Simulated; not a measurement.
# CaB5: a trial structure relaxed

The task: take a trial cell of CaB5 to zero force and stress.

Computed with an electronic-structure code (DFT PBE, scalar-relativistic, plane waves, PAW, unless a step's input says otherwise).

## (1) The starting structure

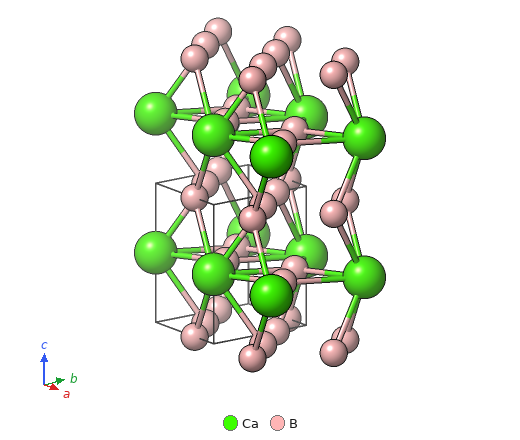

The starting structure, seen slightly off an axis (calcium green, boron pink). 2×1×2 cells are drawn. Atoms on the faces are drawn again on the opposite ones.

As a file:

```
CELL_PARAMETERS angstrom
4.70524 0.00000 0.00000
-2.35262 4.07486 0.00000
0.00000 0.00000 4.35874
ATOMIC_POSITIONS crystal
Ca 0.00000 0.00000 0.50000
B 0.00000 0.67142 0.00000
B 0.67142 0.00000 0.00000
B 0.32858 0.32858 0.00000
B 0.66667 0.33333 0.50000
B 0.33333 0.66667 0.50000
```

Recipe of the guess: species swapped into a database cell of LiMg5 (P-62m, No. 189), with Ca on the Li sites and B on the Mg sites. Its size is a rough estimate.

## (2) A first look at the guess

input.yaml reads:

```yaml
crystal:
  lattice:
    - [4.70523903, 0.0, 0.0]
    - [-2.35261951, 4.07485653, 0.0]
    - [0.0, 0.0, 4.35873938]
  atoms:
    - { symbol: Ca, position: [0.0, 0.0, 0.5] }
    - { symbol: B, position: [0.0, 0.67142123, 0.0] }
    - { symbol: B, position: [0.67142123, 0.0, 0.0] }
    - { symbol: B, position: [0.32857877, 0.32857877, 0.0] }
    - { symbol: B, position: [0.66666667, 0.33333333, 0.5] }
    - { symbol: B, position: [0.33333333, 0.66666667, 0.5] }
basis:
  ecutwfc: 420
kpoints:
  mp_grid: { grid: [6, 6, 4] }
hamiltonian:
  xc: pbe
scf:
  occupations: { method: gaussian, width: 0.1 }
  lower_state_search: "off"
output:
  forces: true
  stress: true
  eigenvalues: true
```

On the command line:

```bash
$ dft run input.yaml --threads 1 --pin off --max-ram 2048MiB --backend cpu --events-out ev --progress --plain --runs-dir out
```

Standard output (excerpt; [...] marks lines left out):

```text
Warning: RAYON_NUM_THREADS=1 ignored (pool sized by the plan → 1); use --threads N
[...]
Pseudopotentials: kind: paw
Pseudopotential: Ca, paw, valence charge 10, recommended cutoff 420 eV (normal), Ca.paw
Pseudopotential: B, paw, valence charge 3, recommended cutoff 420 eV (normal), B.paw
Functional definition: PBE
[...]
Crystal: 6 atoms, lattice volume = 83.571 Å³
Basis set: ecut = 420 eV, 1617 PW (Γ), exchange–correlation on 64×64×60 points (8 copies of the dense FFT grid, shifted against one another)
Bands: 19, of which v1, the nominal top of the filled ones, is band 13 counted from 1 (12 counted from 0)
Symmetry: 12 space group operations
Space group: P-62m (ITA 189), of the structure as read, at distance tolerance 4.4e-5 Å
k-points: 21 of 144 (time reversal used)
[...]
SCF iter   1: F=—  HF=-2582.659522 eV  |F-HF|=—  |Δ(HF+E_count)|=         —  Δρ=4.12e-3  dr2=2.79e-2  ethr=1.77e-3  ⟨swp⟩=5.3  Hψ=1998  notcnv=0
[...]
SCF iter   6: F=-2582.655998 eV  HF=-2582.655998 eV  |F-HF|=8.58e-10  |Δ(HF+E_count)|=   6.79e-8  Δρ=3.31e-6  dr2=7.18e-9  ethr=4.00e-10  ⟨swp⟩=7.3  Hψ=1927  notcnv=0
[...]
SCF converged after 6 iterations
Free energy (F): -2582.655998 eV
[...]
E sigma→0 (E₀):  -2582.646764 eV
Entropy (-TS):   -0.018469 eV (-3.078 meV/atom)
Fermi energy:    6.042806 eV
[...]
--- Forces (eV/Å), atoms counted from 1 ---
  atom   1  Ca     0.00000000     0.00000000    -0.00000000
  atom   2  B      0.66415763    -1.15035476     0.00000000
  atom   3  B     -1.32831526     0.00000000    -0.00000000
  atom   4  B      0.66415763     1.15035476     0.00000000
  atom   5  B      0.00000000    -0.00000000     0.00000000
  atom   6  B     -0.00000000     0.00000000    -0.00000000
[...]
--- Stress (GPa, compression-positive) ---
      -13.488523      -0.000000      -0.000000
       -0.000000     -13.488523      -0.000000
       -0.000000      -0.000000     -19.397701
  P = ⅓ Tr σ = -15.4582 GPa (-154.582 kbar)
--- Band table (eV; the first three rows and the last of 21) ---
  k-point 0: bands = ["-33.6654", "-14.8156", "-14.7902", "-14.7902", "-4.2479", "1.0012", "2.2020", "2.2020", "2.3009", "2.7922", "4.1381", "4.1381", "5.1580", "7.0265", "7.0265", "7.4475", "7.4475", "7.9559", "8.4069"]
[...]
```

Wall time 2.5 s (1 thread of Arm Neoverse V2, shared host); peak memory 0.28 GiB.

Read-out: pressure -15.5 GPa, largest force 1.33 eV/Å, gap on this mesh none (metal). A cheap, loose relaxation comes first.

## (3) A loose first relaxation

Changes to input.yaml since step 2:

```diff
@@ -25 +25,6 @@
   eigenvalues: true
+relax:
+  adjacent_minimum: "off"
+  f_tol: 0.04
+  max_steps: 70
+  cell: { stress_tol: 0.4 }
```

On the command line:

```bash
$ dft run input.yaml --threads 1 --pin off --max-ram 2048MiB --backend cpu --events-out ev --progress --plain --runs-dir out
```

Standard output:

```text
Warning: RAYON_NUM_THREADS=1 ignored (pool sized by the plan → 1); use --threads N
Engine: dft, aarch64-unknown-linux-gnu
[... 4 set-up lines as earlier in the session ...]
  parameter kappa = 0.804
  parameter beta = 0.06672455060314922
  exchange = pbe_x(kappa = kappa, mu = beta*pi^2/3)
  correlation = pbe_c(beta = beta)
Crystal: 6 atoms, lattice volume = 83.571 Å³
Basis set: ecut = 420 eV, 1617 PW (Γ), exchange–correlation on 64×64×60 points (8 copies of the dense FFT grid, shifted against one another)
Bands: 19, of which v1, the nominal top of the filled ones, is band 13 counted from 1 (12 counted from 0)
[... 2 set-up lines as earlier in the session ...]
k-points: 21 of 144 (time reversal used)
Non-local potential: Ca, projectors of the file, l = 0: 3, l = 1: 2, l = 2: 2
Non-local potential: B, projectors of the file, l = 0: 2, l = 1: 2, l = 2: 1
PAW form: soft (Blöchl's): semilocal exchange-correlation on the pseudo side does not see the compensation charge
PAW one-centre angular grid: Ca, 110 points (default); XC on 64 Gauss nodes
PAW one-centre angular grid: B, 110 points (default); XC on 64 Gauss nodes
Initial density: superposition of atomic densities (neutral atoms: chi_scale 0, normalization atom), corrected by the library's trained network
Initial wavefunctions: pseudopotential atomic-orbital guess
Functional: x = pbe(κ = 0.804, μ = 0.2195149727645171), c = pbe(β = 0.06672455060314922)
SCF iter   1: F=—  HF=-2582.659522 eV  |F-HF|=—  |Δ(HF+E_count)|=         —  Δρ=4.12e-3  dr2=2.79e-2  ethr=1.77e-3  ⟨swp⟩=5.3  Hψ=1998  notcnv=0
preconditioner: auto → Kerker (q_TF=auto, 2.231 Å⁻¹)  [metal: Δε(μ)=0.068 eV  Ē_g=5.934 eV  σ=0.100 eV  W_gap=0.36  n_scr=20 (ndim 8)  ℏωp=16.7 eV  f_vac=0.000  D(μ)=3.45/eV (n_scr^D=26)]
SCF iter   2: F=—  HF=-2582.656347 eV  |F-HF|=—  |Δ(HF+E_count)|=   3.17e-3  Δρ=2.06e-3  dr2=3.79e-3  ethr=1.11e-4  ⟨swp⟩=1.0  Hψ=567  notcnv=0
SCF iter   3: F=—  HF=-2582.656163 eV  |F-HF|=—  |Δ(HF+E_count)|=   1.84e-4  Δρ=9.02e-4  dr2=8.68e-4  ethr=1.51e-5  ⟨swp⟩=1.0  Hψ=378  notcnv=0
SCF iter   4: F=—  HF=-2582.656033 eV  |F-HF|=—  |Δ(HF+E_count)|=   1.30e-4  Δρ=1.12e-4  dr2=1.04e-5  ethr=3.47e-6  ⟨swp⟩=2.8  Hψ=558  notcnv=0
SCF iter   5: F=—  HF=-2582.655998 eV  |F-HF|=—  |Δ(HF+E_count)|=   3.50e-5  Δρ=2.24e-5  dr2=2.81e-7  ethr=4.16e-8  ⟨swp⟩=2.6  Hψ=633  notcnv=0
SCF iter   6: F=-2582.655998 eV  HF=-2582.655998 eV  |F-HF|=8.78e-10  |Δ(HF+E_count)|=   6.81e-8  Δρ=3.31e-6  dr2=7.16e-9  ethr=4.00e-10  ⟨swp⟩=7.3  Hψ=1929  notcnv=0
SCF 1 converged in 6 iterations: F = -2582.655998 eV  dr2 = 7.16e-9
relax step   1: F+E_penalty+E_count = -2582.65599842 eV  Δ(F+E_penalty+E_count) = +0.000e0 eV  max|allowed force component| = 1.328e0 eV/Å  Δτ_max = 0.0000 Å  P = -15.458 GPa  Ω = 83.571 Å³  (6 SCF iters, dr2 threshold 1.00e-7 eV, accepted)
Crystal: 6 atoms, lattice volume = 74.270 Å³
Basis set: ecut = 420 eV, 1447 PW (Γ), exchange–correlation on 64×64×60 points (8 copies of the dense FFT grid, shifted against one another)
Initial density: handed on by an earlier stage of this run
Initial wavefunctions: those handed on with the density
iter 1 solved again at ethr=2.41e-4 eV; its pass at ethr=3.10e-3 eV (dr2=6.02e-2 eV) is discarded
SCF iter   1: F=—  HF=-2584.269485 eV  |F-HF|=—  |Δ(HF+E_count)|=         —  Δρ=8.28e-3  dr2=6.10e-2  ethr=2.41e-4  ⟨swp⟩=1.0  Hψ=2587  notcnv=0
preconditioner: auto → Kerker (q_TF=auto, 2.276 Å⁻¹)  [metal: Δε(μ)=0.025 eV  Ē_g=6.479 eV  σ=0.100 eV  W_gap=0.14  n_scr=20 (ndim 8)  ℏωp=17.8 eV  f_vac=0.000  D(μ)=2.54/eV (n_scr^D=20)]
SCF iter   2: F=—  HF=-2584.258500 eV  |F-HF|=—  |Δ(HF+E_count)|=   1.10e-2  Δρ=4.60e-3  dr2=1.85e-2  ethr=2.41e-4  ⟨swp⟩=1.0  Hψ=399  notcnv=0
SCF iter   3: F=—  HF=-2584.254156 eV  |F-HF|=—  |Δ(HF+E_count)|=   4.34e-3  Δρ=5.56e-4  dr2=2.06e-4  ethr=7.41e-5  ⟨swp⟩=2.4  Hψ=538  notcnv=0
SCF iter   4: F=—  HF=-2584.254153 eV  |F-HF|=—  |Δ(HF+E_count)|=   2.53e-6  Δρ=1.91e-4  dr2=2.54e-5  ethr=8.25e-7  ⟨swp⟩=2.5  Hψ=567  notcnv=0
SCF iter   5: F=—  HF=-2584.254154 eV  |F-HF|=—  |Δ(HF+E_count)|=   1.24e-6  Δρ=2.97e-5  dr2=6.08e-7  ethr=1.01e-7  ⟨swp⟩=2.8  Hψ=641  notcnv=0
SCF iter   6: F=-2584.254154 eV  HF=-2584.254154 eV  |F-HF|=2.23e-9  |Δ(HF+E_count)|=   1.44e-8  Δρ=6.02e-6  dr2=2.01e-8  ethr=2.40e-9  ⟨swp⟩=4.7  Hψ=1577  notcnv=0
SCF 2 converged in 6 iterations: F = -2584.254154 eV  dr2 = 2.01e-8
relax step   2: F+E_penalty+E_count = -2584.25415424 eV  Δ(F+E_penalty+E_count) = -1.598e0 eV  max|allowed force component| = 1.970e0 eV/Å  Δτ_max = 0.1319 Å  P = -15.282 GPa  Ω = 74.270 Å³  energy of the carried Pulay correction = +5.254e-3 eV  (6 SCF iters, dr2 threshold 6.00e-7 eV, accepted)
Crystal: 6 atoms, lattice volume = 68.025 Å³
Basis set: ecut = 420 eV, 1315 PW (Γ), exchange–correlation on 64×64×60 points (8 copies of the dense FFT grid, shifted against one another)
iter 1 solved again at ethr=1.60e-4 eV; its pass at ethr=3.10e-3 eV (dr2=4.01e-2 eV) is discarded
SCF iter   1: F=—  HF=-2586.100069 eV  |F-HF|=—  |Δ(HF+E_count)|=         —  Δρ=8.50e-3  dr2=4.07e-2  ethr=1.60e-4  ⟨swp⟩=1.0  Hψ=2679  notcnv=0
preconditioner: auto → Kerker (q_TF=auto, 2.309 Å⁻¹)  [metal: Δε(μ)=0.054 eV  Ē_g=11.243 eV  σ=0.100 eV  W_gap=0.29  n_scr=20 (ndim 8)  ℏωp=21.6 eV  f_vac=0.000  D(μ)=2.52/eV (n_scr^D=20)]
SCF iter   2: F=—  HF=-2586.093297 eV  |F-HF|=—  |Δ(HF+E_count)|=   6.77e-3  Δρ=4.65e-3  dr2=1.04e-2  ethr=1.60e-4  ⟨swp⟩=1.0  Hψ=399  notcnv=0
SCF iter   3: F=—  HF=-2586.091635 eV  |F-HF|=—  |Δ(HF+E_count)|=   1.66e-3  Δρ=8.93e-4  dr2=4.79e-4  ethr=4.17e-5  ⟨swp⟩=1.7  Hψ=519  notcnv=0
SCF iter   4: F=—  HF=-2586.091609 eV  |F-HF|=—  |Δ(HF+E_count)|=   2.61e-5  Δρ=1.63e-4  dr2=3.35e-5  ethr=1.92e-6  ⟨swp⟩=1.9  Hψ=535  notcnv=0
SCF iter   5: F=-2586.091605 eV  HF=-2586.091605 eV  |F-HF|=3.78e-8  |Δ(HF+E_count)|=   3.18e-6  Δρ=3.09e-5  dr2=5.88e-7  ethr=2.40e-9  ⟨swp⟩=3.5  Hψ=1696  notcnv=0
the search or the solves at the SCF's close seem to have found levels that the self-consistency loop had missed (the run counts 1). By its estimate they hold under 1e-12 electrons; where the run keeps them, the occupations were computed again with them
SCF 3 converged in 5 iterations: F = -2586.091605 eV  dr2 = 5.88e-7
relax step   3: F+E_penalty+E_count = -2586.09160533 eV  Δ(F+E_penalty+E_count) = -1.837e0 eV  max|allowed force component| = 2.470e0 eV/Å  Δτ_max = 0.1560 Å  P = -16.326 GPa  Ω = 68.025 Å³  energy of the carried Pulay correction = +9.145e-3 eV  (5 SCF iters, dr2 threshold 6.00e-7 eV, accepted)
[... from here on, the SCF cycles and remarks between the steps are left out ...]
relax step   4: F+E_penalty+E_count = -2588.02364762 eV  Δ(F+E_penalty+E_count) = -1.932e0 eV  max|allowed force component| = 2.546e0 eV/Å  Δτ_max = 0.1448 Å  P = -16.257 GPa  Ω = 62.685 Å³  energy of the carried Pulay correction = +1.274e-2 eV  (6 SCF iters, dr2 threshold 6.00e-7 eV, accepted)
relax step   5: F+E_penalty+E_count = -2589.81052650 eV  Δ(F+E_penalty+E_count) = -1.787e0 eV  max|allowed force component| = 1.934e0 eV/Å  Δτ_max = 0.1365 Å  P = -16.453 GPa  Ω = 59.255 Å³  energy of the carried Pulay correction = +1.519e-2 eV  (6 SCF iters, dr2 threshold 6.00e-7 eV, accepted)
relax step   6: F+E_penalty+E_count = -2591.12927195 eV  Δ(F+E_penalty+E_count) = -1.319e0 eV  max|allowed force component| = 1.369e0 eV/Å  Δτ_max = 0.0805 Å  P = -12.448 GPa  Ω = 55.214 Å³  energy of the carried Pulay correction = +1.823e-2 eV  (6 SCF iters, dr2 threshold 6.00e-7 eV, accepted)
relax step   7: F+E_penalty+E_count = -2591.96769216 eV  Δ(F+E_penalty+E_count) = -8.384e-1 eV  max|allowed force component| = 9.740e-1 eV/Å  Δτ_max = 0.0548 Å  P = -5.866 GPa  Ω = 52.030 Å³  energy of the carried Pulay correction = +2.075e-2 eV  (6 SCF iters, dr2 threshold 6.00e-7 eV, accepted)
relax step   8: F+E_penalty+E_count = -2592.28828373 eV  Δ(F+E_penalty+E_count) = -3.206e-1 eV  max|allowed force component| = 1.255e-1 eV/Å  Δτ_max = 0.0899 Å  P = +4.861 GPa  Ω = 49.401 Å³  energy of the carried Pulay correction = +2.292e-2 eV  (6 SCF iters, dr2 threshold 6.00e-7 eV, accepted)
relax step   9: F+E_penalty+E_count = -2592.32380812 eV  Δ(F+E_penalty+E_count) = -3.552e-2 eV  max|allowed force component| = 4.221e-3 eV/Å  Δτ_max = 0.0125 Å  P = -0.040 GPa  Ω = 50.509 Å³  energy of the carried Pulay correction = +2.200e-2 eV  (6 SCF iters, dr2 threshold 6.00e-7 eV, accepted)
relax step  10: F+E_penalty+E_count = -2592.32579961 eV  Δ(F+E_penalty+E_count) = -1.991e-3 eV  max|allowed force component| = 3.283e-4 eV/Å  Δτ_max = 0.0004 Å  P = -0.038 GPa  Ω = 50.579 Å³  energy of the carried Pulay correction = +2.194e-2 eV  (6 SCF iters, dr2 threshold 6.00e-7 eV, accepted)
relax step  11: F+E_penalty+E_count = -2592.32595315 eV  Δ(F+E_penalty+E_count) = -1.535e-4 eV  max|allowed force component| = 2.626e-4 eV/Å  Δτ_max = 0.0000 Å  P = -0.006 GPa  Ω = 50.555 Å³  energy of the carried Pulay correction = +2.196e-2 eV  (6 SCF iters, dr2 threshold 6.00e-7 eV, accepted)
Basis set: ecut = 420 eV, 987 PW (Γ), exchange–correlation on 60×60×40 points (8 copies of the dense FFT grid, shifted against one another)
Initial wavefunctions: pseudopotential atomic-orbital guess (no wavefunctions were taken with the density)
iter 1 solved again at ethr=1.67e-7 eV; its pass at ethr=3.10e-3 eV (dr2=4.17e-5 eV) is discarded
SCF iter   1: F=—  HF=-2592.319109 eV  |F-HF|=—  |Δ(HF+E_count)|=         —  Δρ=3.31e-4  dr2=5.38e-6  ethr=1.67e-7  ⟨swp⟩=3.0  Hψ=3451  notcnv=0
preconditioner: auto → none  [insulator: Δε(μ)=0.253 eV  Ē_g=13.629 eV  σ=0.100 eV  W_gap=0.83  n_scr=8 (ndim 8)  ℏωp=25.0 eV  f_vac=0.000  D(μ)=0.34/eV (n_scr^D=0)  ε∞_Penn≈4.4]
SCF iter   2: F=—  HF=-2592.319166 eV  |F-HF|=—  |Δ(HF+E_count)|=   5.70e-5  Δρ=1.68e-4  dr2=1.41e-6  ethr=2.15e-8  ⟨swp⟩=2.4  Hψ=590  notcnv=0
SCF iter   3: F=—  HF=-2592.319178 eV  |F-HF|=—  |Δ(HF+E_count)|=   1.23e-5  Δρ=1.54e-5  dr2=2.26e-7  ethr=5.65e-9  ⟨swp⟩=2.0  Hψ=578  notcnv=0
iter 4 did not close the SCF: its close was put off for the readings that it lacked (scf_convergence_deferred on its scf_iter line)
SCF iter   4: F=-2592.319178 eV  HF=-2592.319178 eV  |F-HF|=2.05e-11  |Δ(HF+E_count)|=   5.75e-8  Δρ=3.08e-6  dr2=2.10e-9  ethr=9.03e-10  ⟨swp⟩=2.0  Hψ=628  notcnv=0
iter 5 did not close the SCF: its close was put off for the readings that it lacked (scf_convergence_deferred on its scf_iter line)
SCF iter   5: F=-2592.319178 eV  HF=-2592.319178 eV  |F-HF|=2.36e-11  |Δ(HF+E_count)|=  2.99e-10  Δρ=4.21e-7  dr2=5.70e-11  ethr=8.38e-12  ⟨swp⟩=2.7  Hψ=598  notcnv=0
SCF iter   6: F=-2592.319178 eV  HF=-2592.319178 eV  |F-HF|=0.00e0  |Δ(HF+E_count)|=  5.46e-12  Δρ=6.24e-8  dr2=8.78e-13  ethr=1.00e-12  ⟨swp⟩=2.5  Hψ=1217  notcnv=0
SCF 12 converged in 6 iterations: F = -2592.319178 eV  dr2 = 8.78e-13
relax step  12: F+E_penalty+E_count = -2592.31917790 eV  Δ(F+E_penalty+E_count) = +6.775e-3 eV  max|allowed force component| = 2.626e-4 eV/Å  Δτ_max = 0.0000 Å  P = -0.119 GPa  Ω = 50.555 Å³  stress off target by 1.47e-1 GPa  SCF on the basis re-selected at this cell (its energy is not comparable with the rows above)  (6 SCF iters)
basis re-selected at this cell: Δ(F+E_penalty+E_count) = +6.775e-3 eV, ΔP = -0.113 GPa vs the last step (what re-selecting the basis moved, of the pressure what is left beyond the Pulay correction that the steps carried, after the strain that the cell walked since its last selection, with what the two solves' SCF thresholds leave and, on support functions, any second-order correction that the steps lacked; it is no measure of the basis error at this ecutwfc). The dense FFT grid was sized anew with the basis: this SCF ran on 30×30×20 points, the steps before it on 32×32×30, so part of this shift can come from that change (see relax.cell in the input reference). This SCF's stress stands 1.47e-1 GPa from its target on what of the cell is left free (relax.cell.stress_tol is 4.00e-1 GPa) and its largest allowed force component is 2.63e-4 eV/Å (relax.f_tol is 4.00e-2 eV/Å): within both
SCF converged after 6 iterations
Free energy (F): -2592.319178 eV
Harris-Foulkes:  -2592.319178 eV  (|F-HF|=0.00e0)
Internal energy: -2592.317472 eV  (E = F + TS)
E sigma→0 (E₀):  -2592.318325 eV
Entropy (-TS):   -0.001706 eV (-0.284 meV/atom)
Fermi energy:    12.251475 eV
--- Per-component energies (eV) ---
  E_band       = -2.674078
  E_kinetic    = 518.569714
  E_local      = -610.057149  (includes V_loc(G=0)·N_el)
  E_nonlocal   = 122.384406
  E_hartree    = 203.684499
  E_xc         = -298.711272
  E_vxc        = -363.434178  (∫ρ·V_xc dr)
  E_paw        = -1250.843720  (= ΣΔE_a)
  E_vpaw       = -77.505860  (= ΣTr[D̂ρ^β])
  E_aug_tail   = -0.000018  (compensation charges beyond the density's cutoff)
  E_ewald      = -1277.343932
  E_smearing   = -0.001706  (= −TS)
  E_closure    = -0.000000  (closes the sum)
  Σ components = -2592.319178   (vs F -2592.319178, Δ=0.00e0)
--- Forces (eV/Å), atoms counted from 1 ---
  atom   1  Ca     0.00000000    -0.00000000     0.00000000
  atom   2  B      0.00013128    -0.00022739    -0.00000000
  atom   3  B     -0.00026257     0.00000000    -0.00000000
  atom   4  B      0.00013128     0.00022739     0.00000000
  atom   5  B     -0.00000000     0.00000000     0.00000000
  atom   6  B      0.00000000     0.00000000    -0.00000000
  max |Σ_I F_I| component: 7.40e-17 eV/Å
--- Stress (GPa, compression-positive) ---
       -0.105256       0.000000       0.000000
        0.000000      -0.105256      -0.000000
        0.000000      -0.000000      -0.146755
  P = ⅓ Tr σ = -0.1191 GPa (-1.191 kbar)
--- Band table (eV; the first three rows and the last of 21) ---
  k-point 0: bands = ["-27.4275", "-8.7230", "-8.7230", "-8.0842", "-2.5941", "2.7568", "4.5376", "4.5376", "8.1684", "8.1684", "8.4109", "12.0680", "14.7933", "15.9048", "15.9048", "17.6420", "17.8545", "17.8545", "18.0614"]
  k-point 1: bands = ["-27.3465", "-8.7216", "-8.6154", "-8.6154", "-1.6618", "3.3543", "4.9270", "5.2483", "5.2483", "8.3563", "8.3563", "11.5181", "12.6145", "12.6145", "15.0274", "15.1809", "15.1809", "19.5626", "19.5626"]
  k-point 2: bands = ["-27.2636", "-9.2954", "-8.5045", "-8.5045", "0.6868", "1.1811", "4.2405", "6.4615", "6.4615", "8.5041", "8.5041", "9.1781", "9.9720", "9.9720", "14.2280", "14.2280", "18.1977", "19.3951", "19.3951"]
  k-point 20: bands = ["-27.2594", "-9.2558", "-8.5955", "-8.5955", "1.7472", "1.7472", "3.4223", "3.4223", "6.1981", "7.3308", "10.3072", "10.3072", "12.5880", "12.5880", "15.3693", "16.5058", "17.8094", "17.8488", "17.9866"]
--- Relaxed structure (11 steps of the walk, 11 accepted, 1 SCFs on fresh bases) ---
  F+E_penalty+E_count = -2592.31917790 eV   max|allowed force component| = 2.626e-4 eV/Å   (the final SCF, on the basis selected at the relaxed cell)
  cell:  # Å, volume = 50.5552 Å³
    - [4.47030767840807, -2.7426169396829593e-9, -3.3061629022963774e-17]
    - [-2.235153836828859, 3.8714000136053333, 1.653081449391549e-17]
    - [-3.062692957482238e-17, -4.1557055639957664e-33, 2.921192950995971]
  atoms:
    - { symbol: Ca, position: [-2.8184983150746955e-18, -1.7006387439008075e-18, 0.5] }
    - { symbol: B, position: [5.551115123125783e-17, 0.5000055182799363, 1.7119867459526522e-18] }
    - { symbol: B, position: [0.5000055182799362, -1.2170176572281359e-17, -3.4239734955437774e-18] }
    - { symbol: B, position: [0.4999944817200638, 0.4999944817200638, 1.7119867495911235e-18] }
    - { symbol: B, position: [0.6666666666666665, 0.3333333333333333, 0.5] }
    - { symbol: B, position: [0.3333333333333333, 0.6666666666666666, 0.5] }
```

Run time: 41 s. Hardware: 1 thread of Arm Neoverse V2, shared host; peak memory 0.34 GiB.

The steps of the relaxation:

| step | E - E(step 1) (eV/cell) | largest force component (eV/Å) | pressure (GPa) | volume (Å³) |
| --- | --- | --- | --- | --- |
| 1 | 0.0000 | 1.3283 | -15.46 | 83.57 |
| 2 | -1.5982 | 1.9700 | -15.28 | 74.27 |
| 3 | -3.4356 | 2.4699 | -16.33 | 68.03 |
| 4 | -5.3676 | 2.5461 | -16.26 | 62.68 |
| 5 | -7.1545 | 1.9340 | -16.45 | 59.26 |
| 6 | -8.4733 | 1.3692 | -12.45 | 55.21 |
| 7 | -9.3117 | 0.9740 | -5.87 | 52.03 |
| 8 | -9.6323 | 0.1255 | 4.86 | 49.40 |
| 9 | -9.6678 | 0.0042 | -0.04 | 50.51 |
| 10 | -9.6698 | 0.0003 | -0.04 | 50.58 |
| 11 | -9.6700 | 0.0003 | -0.01 | 50.56 |
| 12 | -9.6632 | 0.0003 | -0.12 | 50.56 |

Step 1 is the start. Step 12 repeats the geometry before it on a plane-wave basis chosen anew for that cell, so its energy need not be comparable with the rows above.

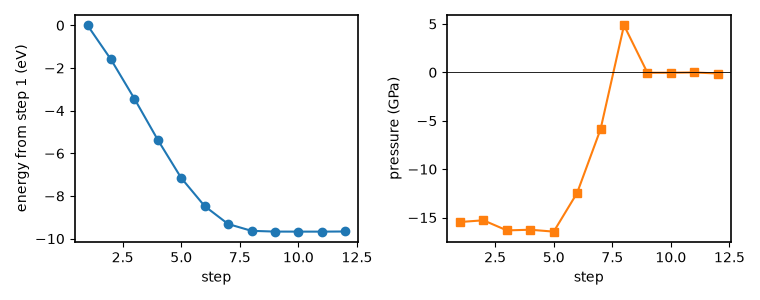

Energy and pressure along the relaxation.

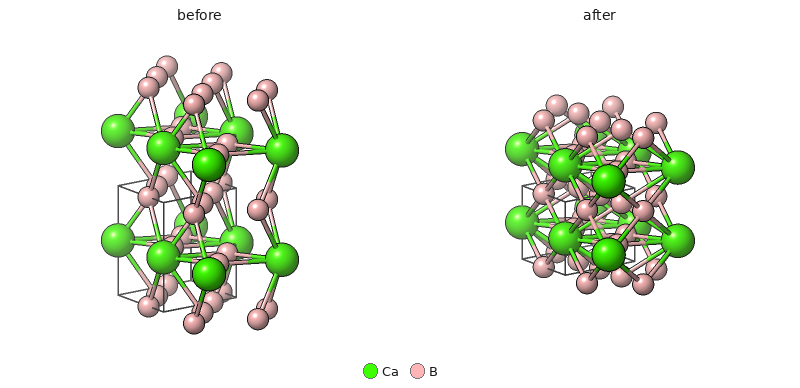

Before and after, at one scale.

|  | before | after | change |
| --- | --- | --- | --- |
| a (Å) | 4.705 | 4.470 | -5.0 % |
| b (Å) | 4.705 | 4.470 | -5.0 % |
| c (Å) | 4.359 | 2.921 | -33.0 % |
| volume (Å³/atom) | 13.93 | 8.43 | -39.5 % |
| shortest distance (Å) | 2.672 | 1.949 | -27.1 % |
| space group (0.01 Å) | P-62m | P6/mmm | changed |

(Continued in part 2 of 2.)
